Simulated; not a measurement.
# K: relaxation and set-up runs, part 2 of 2

The task: find the equilibrium structure of K, then run the references that a scan would need.

DFT r2SCAN, scalar-relativistic, plane waves, PAW. The steps go on from the part before.

**5. Reference cell**

This is K in the fcc structure; at room conditions it is bcc.

Input file input.yaml:

```yaml
crystal:
  lattice:
    - [0.0, 3.3730716274, 3.3730716274]
    - [3.3730716274, 0.0, 3.3730716274]
    - [3.3730716274, 3.3730716274, 0.0]
  atoms:
    - { symbol: K, position: [0.0, 0.0, 0.0] }
basis:
  ecutwfc: 500
kpoints:
  mp_grid: { grid: [12, 12, 12] }
hamiltonian:
  xc: r2scan
scf:
  occupations: { method: gaussian, width: 0.15 }
output:
  forces: true
  stress: true
  eigenvalues: true
  write_density: true
  write_potential: true
  elf: true
  volumetric_format: npy
```

Command:

```
> dft run input.yaml --threads 1 --pin off --max-ram 2048MiB --backend cpu --events-out ev --progress --plain --runs-dir out
```

Standard output, shortened:

```text
Warning: RAYON_NUM_THREADS=1 ignored (pool sized by the plan → 1); use --threads N
[...]
Pseudopotentials: kind: paw
Pseudopotential: K, paw, valence charge 9, recommended cutoff 500 eV (meta_gga), K.paw
Functional definition: r2SCAN
[...]
Crystal: 1 atoms, lattice volume = 76.755 Å³
Basis set: ecut = 500 eV, 1917 PW (Γ), exchange–correlation on 144×144×144 points (64 copies of the dense FFT grid, shifted against one another)
Bands: 9, of which v1, the nominal top of the filled ones, is band 5 counted from 1 (4 counted from 0)
Symmetry: 48 space group operations
Space group: Fm-3m (ITA 225), of the structure as read, at distance tolerance 4.2e-5 Å
k-points: 72 of 1728
[...]
SCF iter   1: F=—  HF=-1542.483013 eV  |F-HF|=—  |Δ(HF+E_count)|=         —  Δρ=2.20e-3  dr2=1.41e-3  dr2_τ=1.32e-4  ethr=1.77e-3  ⟨swp⟩=4.9  Hψ=4714  notcnv=0
[...]
SCF iter   6: F=-1542.483085 eV  HF=-1542.483085 eV  |F-HF|=1.73e-8  |Δ(HF+E_count)|=   4.32e-9  Δρ=3.04e-6  dr2=1.21e-8  dr2_τ=2.35e-10  ethr=1.11e-9  ⟨swp⟩=10.2  Hψ=5119  notcnv=0
[...]
SCF converged after 6 iterations
Free energy (F): -1542.483085 eV
[...]
E sigma→0 (E₀):  -1542.479150 eV
Entropy (-TS):   -0.007870 eV (-7.870 meV/atom)
Fermi energy:    1.632039 eV
[...]
--- Forces (eV/Å), atoms counted from 1 ---
  atom   1  K      0.00000000    -0.00000000     0.00000000
[...]
--- Stress (GPa, compression-positive) ---
        0.002336      -0.000000      -0.000000
        0.000000       0.002336       0.000000
       -0.000000      -0.000000       0.002336
  P = ⅓ Tr σ = 0.0023 GPa (0.023 kbar)
--- Band table (eV; the first three rows and the last of 72) ---
  k-point 0: bands = ["-31.9628", "-14.6378", "-14.6378", "-14.6378", "-0.6060", "6.2567", "6.2567", "6.2567", "7.5555"]
[...]
```

Run time: 8.9 s. Hardware: 1 thread of Intel Xeon Platinum 8375C at 2.90GHz (Ice Lake), shared host; peak memory 0.59 GiB.

The maps below are laid out on this run's own conventional cell (a, b, c = 6.746, 6.746, 6.746 Å).

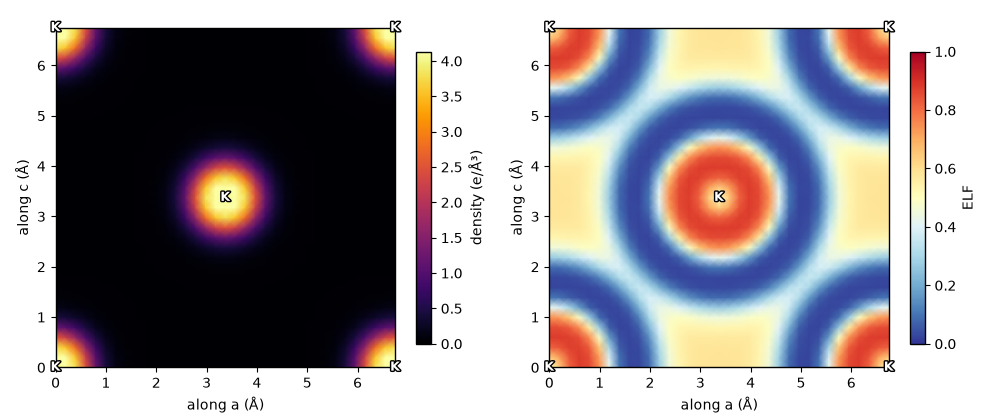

Density (left) and ELF (right) in a lattice plane of the grid's cell (edges 6.75 and 6.75 Å, at 0.000 of the third edge), which holds K. Only atoms in the plane are labelled. Both are smooth fields of the valence electrons: close to the nuclei they are not physical.

**6. Changing settings: occupations.method methfessel_paxton, occupations.width 0.025**

Edit input.yaml of step 5 so:

```diff
@@ -14,10 +14,6 @@
 scf:
-  occupations: { method: gaussian, width: 0.15 }
+  occupations: { method: methfessel_paxton, width: 0.025 }
 output:
   forces: true
+  eigenvalues: true
   stress: true
-  eigenvalues: true
-  write_density: true
-  write_potential: true
-  elf: true
-  volumetric_format: npy
```

Command:

```
> dft run input.yaml --threads 1 --pin off --max-ram 2048MiB --backend cpu --events-out ev --progress --plain --runs-dir out
```

Standard output, shortened:

```text
Warning: RAYON_NUM_THREADS=1 ignored (pool sized by the plan → 1); use --threads N
[...]
[... 3 set-up lines as earlier in the session ...]
[...]
Crystal: 1 atoms, lattice volume = 76.755 Å³
Basis set: ecut = 500 eV, 1917 PW (Γ), exchange–correlation on 144×144×144 points (64 copies of the dense FFT grid, shifted against one another)
Bands: 9, of which v1, the nominal top of the filled ones, is band 5 counted from 1 (4 counted from 0)
[... 2 set-up lines as earlier in the session ...]
k-points: 72 of 1728
[...]
SCF iter   1: F=—  HF=-1542.479186 eV  |F-HF|=—  |Δ(HF+E_count)|=         —  Δρ=2.20e-3  dr2=1.41e-3  dr2_τ=1.32e-4  ethr=1.77e-3  ⟨swp⟩=5.8  Hψ=5257  notcnv=0
[...]
SCF iter   5: F=-1542.479228 eV  HF=-1542.479228 eV  |F-HF|=1.05e-8  |Δ(HF+E_count)|=   1.16e-7  S|Δr|=    0.00e0  Δρ=5.42e-6  dr2=2.17e-8  dr2_τ=2.91e-9  ethr=1.11e-9  ⟨swp⟩=6.9  Hψ=3694  notcnv=0
[...]
SCF converged after 5 iterations
Stability not checked: this state was not tested for a lower state beside it, because cold or Methfessel-Paxton smearing, or corrected tetrahedra, fill the levels in a way that the test cannot read (fill_not_monotonic; see scf.lower_state_search)
Free energy (F): -1542.479228 eV
[...]
E sigma→0 (E₀):  -1542.479233 eV
Entropy (-TS):   0.000023 eV (0.023 meV/atom)
Fermi energy:    1.571132 eV
[...]
--- Forces (eV/Å), atoms counted from 1 ---
  atom   1  K     -0.00000000    -0.00000000    -0.00000000
[...]
--- Stress (GPa, compression-positive) ---
       -0.001377      -0.000000      -0.000000
       -0.000000      -0.001377       0.000000
       -0.000000       0.000000      -0.001377
  P = ⅓ Tr σ = -0.0014 GPa (-0.014 kbar)
--- Band table (eV; the first three rows and the last of 72) ---
  k-point 0: bands = ["-31.9632", "-14.6382", "-14.6382", "-14.6382", "-0.6059", "6.2564", "6.2564", "6.2564", "7.5551"]
[...]
```

It took 6.6 s on 1 thread of Intel Xeon Platinum 8375C at 2.90GHz (Ice Lake), shared host; peak memory 0.6 GiB.

```
    run     ending        energy change  pressure (GPa)  gap (eV)  force (eV/Å)  cycles   time
 step 5  converged                    0             0.0      0.00          0.00       6  8.9 s
variant  converged  -0.1 meV/atom (σ→0)             0.0      0.00          0.00       5  6.6 s
```

Changing the smearing hardly moves the energy: -0.1 meV/atom.

**7. Results**

This closing draws on all 2 parts. Changes of volume or cell count from the first structure of part 1.

| quantity | value |
| --- | --- |
| relaxed cell (conventional) | a = 6.746 Å, b = 6.746 Å, c = 6.746 Å, α = 90.00°, β = 90.00°, γ = 90.00° |
| space group (0.01 Å) | Fm-3m (No. 225) |
| volume | 76.76 Å³/atom |
| gap on the mesh | none (metal) |
| step 6, run with occupations.method methfessel_paxton, occupations.width 0.025 (against step 5) | -0.1 meV/atom |

In words: The relaxed volume is 1.7 % smaller than at the start.
